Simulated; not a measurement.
Single-point calculation of AgAu$_{3}$

The run: single-point calculation of AgAu$_{3}$ (I4/mmm, 4 atoms in the cell). Method and program: DFT LDA, scalar-relativistic, plane waves, PAW, no spin polarisation.

The structure derives from a Materials Project entry. Figures and captions count atoms from 1; the log counts them from 0 in places.

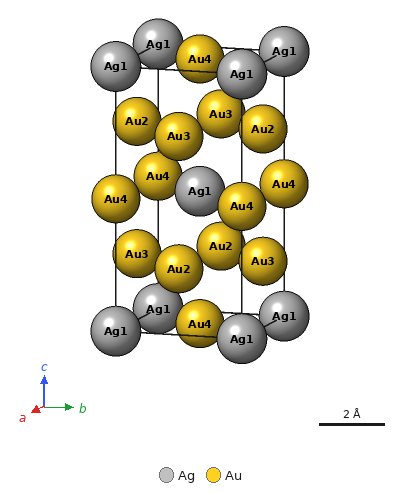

Figure 1. The input geometry (spheres-only view of the cell 2 times as large as that of the calculation, set on its symmetry axes, seen slightly off an axis; atoms are numbered from 1 in the order of the input).

**Input**
```yaml
crystal:
  lattice:
    - [4.10495782, 0.0, 0.0]
    - [0.0, 4.10495782, 0.0]
    - [-2.05247891, -2.05247891, 4.15439272]
  atoms:
    - { symbol: Ag, position: [0.0, 0.0, 0.0] }
    - { symbol: Au, position: [0.25, 0.75, 0.5] }
    - { symbol: Au, position: [0.75, 0.25, 0.5] }
    - { symbol: Au, position: [0.5, 0.5, 0.0] }
basis:
  ecutwfc: 420
  fft_grid_basis: typed
kpoints:
  mp_grid: { grid: [10, 10, 10] }
hamiltonian:
  xc: lda
  pseudopotentials: { kind: paw }
scf:
  occupations: { method: gaussian, width: 0.05 }
output:
  forces: true
  stress: true
  eigenvalues: true
  bader: true
  write_density: true
  volumetric_format: npy
```

Run as:
```bash
dft run input.yaml --threads 1 --pin off --max-ram 2560MiB --backend cpu --events-out ev --progress --plain --runs-dir out
```

**The program's output**
```
Engine: dft, aarch64-unknown-linux-gnu
Pseudopotentials: kind: paw
Pseudopotential: Ag, paw, valence charge 19, recommended cutoff 420 eV (normal), Ag.paw
Pseudopotential: Au, paw, valence charge 19, recommended cutoff 420 eV (normal), Au.paw
Functional definition: SPW92
  exchange = slater_x
  correlation = pw_c
Crystal: 4 atoms, lattice volume = 70.004 Å³
Basis set: ecut = 420 eV, 1361 PW (Γ)
Bands: 46, of which v1, the nominal top of the filled ones, is band 38 counted from 1 (37 counted from 0)
Symmetry: 16 space group operations
Space group: I4/mmm (ITA 139), of the structure as read, at distance tolerance 4.1e-5 Å
k-points: 102 of 1000
Non-local potential: Ag, projectors of the file, l = 0: 3, l = 1: 2, l = 2: 2, l = 3: 1
Non-local potential: Au, projectors of the file, l = 0: 3, l = 1: 2, l = 2: 2, l = 3: 1
PAW form: soft (Blöchl's): semilocal exchange-correlation on the pseudo side does not see the compensation charge
PAW frozen core: Ag, regenerated for the run's functional, and the local potential with it (the file was generated under x = pbe(κ = 0.804, μ = 0.2195149727645171), c = pbe(β = 0.06672455060314922))
PAW frozen core: Au, regenerated for the run's functional, and the local potential with it (the file was generated under x = pbe(κ = 0.804, μ = 0.2195149727645171), c = pbe(β = 0.06672455060314922))
PAW one-centre angular grid: Ag, 590 points (default); XC on 64 Gauss nodes
PAW one-centre angular grid: Au, 590 points (default); XC on 64 Gauss nodes
Initial density: superposition of atomic densities (neutral atoms: chi_scale 0, normalization atom), corrected by the library's trained network
Initial wavefunctions: pseudopotential atomic-orbital guess
Functional: x = slater, c = lda
SCF iter   1: F=—  HF=-46053.058017 eV  |F-HF|=—  |Δ(HF+E_count)|=         —  Δρ=1.03e-2  dr2=5.93e-2  ethr=1.77e-3  ⟨swp⟩=5.9  Hψ=15459  notcnv=0  defer=49
preconditioner: auto → Kerker (q_TF=auto, 2.766 Å⁻¹)  [metal: Δε(μ)=0.010 eV  Ē_g=10.527 eV  σ=0.050 eV  W_gap=0.11  n_scr=30 (ndim 8)  ℏωp=29.4 eV  f_vac=0.000  D(μ)=1.57/eV (n_scr^D=10)]
SCF iter   2: F=—  HF=-46053.044688 eV  |F-HF|=—  |Δ(HF+E_count)|=   1.33e-2  Δρ=3.97e-3  dr2=6.33e-3  ethr=7.80e-5  ⟨swp⟩=2.0  Hψ=7598  notcnv=0  defer=245
SCF iter   3: F=—  HF=-46053.042689 eV  |F-HF|=—  |Δ(HF+E_count)|=   2.00e-3  Δρ=1.31e-3  dr2=4.75e-4  ethr=8.33e-6  ⟨swp⟩=2.0  Hψ=5630  notcnv=0  defer=245
SCF iter   4: F=—  HF=-46053.042553 eV  |F-HF|=—  |Δ(HF+E_count)|=   1.36e-4  Δρ=2.29e-4  dr2=1.87e-5  ethr=6.25e-7  ⟨swp⟩=2.2  Hψ=7530  notcnv=0  defer=245
SCF iter   5: F=—  HF=-46053.042567 eV  |F-HF|=—  |Δ(HF+E_count)|=   1.41e-5  Δρ=5.08e-5  dr2=1.86e-6  ethr=2.46e-8  ⟨swp⟩=2.4  Hψ=7701  notcnv=0  defer=245
SCF iter   6: F=—  HF=-46053.042567 eV  |F-HF|=—  |Δ(HF+E_count)|=   4.58e-7  Δρ=1.48e-5  dr2=3.78e-7  ethr=2.44e-9  ⟨swp⟩=2.6  Hψ=7965  notcnv=0  defer=245
SCF iter   7: F=-46053.042567 eV  HF=-46053.042567 eV  |F-HF|=3.04e-8  |Δ(HF+E_count)|=   9.52e-8  Δρ=6.91e-6  dr2=4.43e-8  ethr=1.32e-10  ⟨swp⟩=8.6  Hψ=18732  notcnv=0
SCF 1 converged in 7 iterations: F = -46053.042567 eV  dr2 = 4.43e-8
  greatest PAW one-centre occupation: 1.003 electrons in one spin orbital (limit 2), on the Au atom at site 2 (counted from 0), in its partial waves of l = 0
SCF converged after 7 iterations
Free energy (F): -46053.042567 eV
Harris-Foulkes:  -46053.042567 eV  (|F-HF|=3.04e-8)
Internal energy: -46053.040900 eV  (E = F + TS)
E sigma→0 (E₀):  -46053.041733 eV
Entropy (-TS):   -0.001667 eV (-0.417 meV/atom)
Fermi energy:    18.685714 eV
--- Per-component energies (eV) ---
  E_band       = -928.251861
  E_kinetic    = 2339.724172
  E_local      = -7487.689786  (includes V_loc(G=0)·N_el)
  E_nonlocal   = 330.699219
  E_hartree    = 3230.714315
  E_xc         = -862.518841
  E_vxc        = -1057.944494  (∫ρ·V_xc dr)
  E_paw        = -32040.549281  (= ΣΔE_a)
  E_vpaw       = -1514.482293  (= ΣTr[D̂ρ^β])
  E_aug_tail   = 0.004260  (compensation charges beyond the density's cutoff)
  E_ewald      = -11565.717918
  E_core_change = 2.292960  (= ΣΔE_core)
  E_smearing   = -0.001667  (= −TS)
  E_closure    = -0.000000  (closes the sum)
  Σ components = -46053.042567   (vs F -46053.042567, Δ=0.00e0)
--- Forces (eV/Å), atoms counted from 1 ---
  atom   1  Ag    -0.00000000     0.00000000     0.00000000
  atom   2  Au     0.00000000     0.00000000     0.00000000
  atom   3  Au     0.00000000     0.00000000    -0.00000000
  atom   4  Au     0.00000000    -0.00000000    -0.00000000
  max |Σ_I F_I| component: 1.04e-17 eV/Å
--- Stress (GPa, compression-positive) ---
       -9.375834      -0.000000       0.000000
       -0.000000      -9.375834      -0.000000
        0.000000      -0.000000      -9.849854
  P = ⅓ Tr σ = -9.5338 GPa (-95.338 kbar)
--- Band table (eV; the first three rows and the last of 102) ---
  k-point 0: bands = ["-86.7842", "-86.7765", "-86.7473", "-72.8799", "-38.1572", "-38.1460", "-38.1460", "-38.0876", "-38.0839", "-38.0839", "-38.0303", "-38.0303", "-38.0207", "-36.4315", "-36.4315", "-36.4249", "9.5023", "12.0669", "12.3230", "12.9829", "13.0787", "13.7643", "13.7643", "13.7852", "13.7852", "14.0956", "14.1964", "14.1964", "15.1728", "15.5153", "15.5239", "15.5989", "16.5670", "16.6283", "16.8420", "16.8420", "17.1578", "19.7521", "23.3766", "23.4070", "24.5705", "24.5705", "25.0292", "25.0292", "25.2507", "27.4045"]
  k-point 1: bands = ["-86.7841", "-86.7765", "-86.7473", "-72.8799", "-38.1541", "-38.1480", "-38.1480", "-38.0875", "-38.0813", "-38.0813", "-38.0310", "-38.0310", "-38.0238", "-36.4315", "-36.4315", "-36.4251", "9.6104", "12.1044", "12.3604", "12.8602", "12.9460", "13.2634", "13.2634", "14.0452", "14.2286", "14.2286", "14.3976", "14.3976", "15.2259", "15.5152", "15.6306", "15.6898", "16.5468", "16.6271", "16.7511", "16.7511", "17.1576", "18.9925", "23.4359", "23.5624", "23.5624", "23.8953", "25.7848", "25.9885", "25.9885", "27.4797"]
  k-point 2: bands = ["-86.7840", "-86.7765", "-86.7475", "-72.8799", "-38.1525", "-38.1525", "-38.1450", "-38.0873", "-38.0746", "-38.0746", "-38.0332", "-38.0332", "-38.0327", "-36.4314", "-36.4314", "-36.4256", "9.9280", "12.1999", "12.4703", "12.5914", "12.6551", "12.8584", "12.8584", "13.9015", "14.3710", "14.3710", "15.0778", "15.0778", "15.1778", "15.5666", "15.8358", "16.0125", "16.4944", "16.5048", "16.5048", "16.6242", "17.1572", "17.5991", "22.3702", "22.3702", "23.5964", "24.4345", "27.0286", "27.0286", "27.4221", "27.7075"]
  k-point 101: bands = ["-86.7800", "-86.7800", "-86.7478", "-72.8799", "-38.1822", "-38.1570", "-38.1296", "-38.1178", "-38.0462", "-38.0445", "-38.0395", "-38.0395", "-38.0349", "-36.4316", "-36.4312", "-36.4256", "12.0038", "12.1165", "12.2790", "12.5837", "13.9262", "13.9331", "13.9998", "14.0175", "14.3218", "14.3680", "14.5832", "14.5886", "14.8372", "14.8946", "15.5345", "15.5697", "16.0103", "16.0494", "16.2507", "16.4254", "17.8622", "18.3740", "18.4404", "18.4656", "22.6560", "23.2476", "24.0502", "24.9101", "31.3323", "31.4938"]
--- Bader charges: 4 sites ---
  site symbol  charge [e]  shift [e]
     0     Ag      0.2484     0.0000
     1     Au     -0.0825     0.0000
     2     Au     -0.0825     0.0000
     3     Au     -0.0833     0.0000
  estimated error of the sums over rays = 1.2e-4 e
```

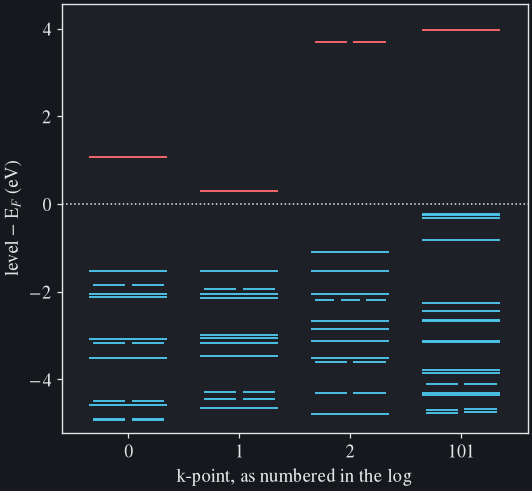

Figure 2. Kohn–Sham levels near the Fermi level (dotted) at the few k-points that the log prints; levels within 0.02 eV of each other stand side by side. The system is metallic on the full mesh.

**Key numbers**

- outcome: converged
- space group (tolerance 0.01 Å): I4/mmm (139)
- electrons treated: 76
- free energy: −46053.0426 eV
- Fermi energy: 18.686 eV
- gap on the k-point mesh: none (metallic)
- pressure: −9.53 GPa
- largest force (length of the vector): under 0.001 eV/Å
- hardware: 1 thread of Arm Neoverse N1, 98 GiB of memory available, shared host
- wall time: 57 s
- peak memory: 0.47 GiB

**Remarks**

Spin–orbit coupling is left out, which matters for Au. The cell is under a tension of 9.5 GPa at this level, so it is not at its equilibrium volume.
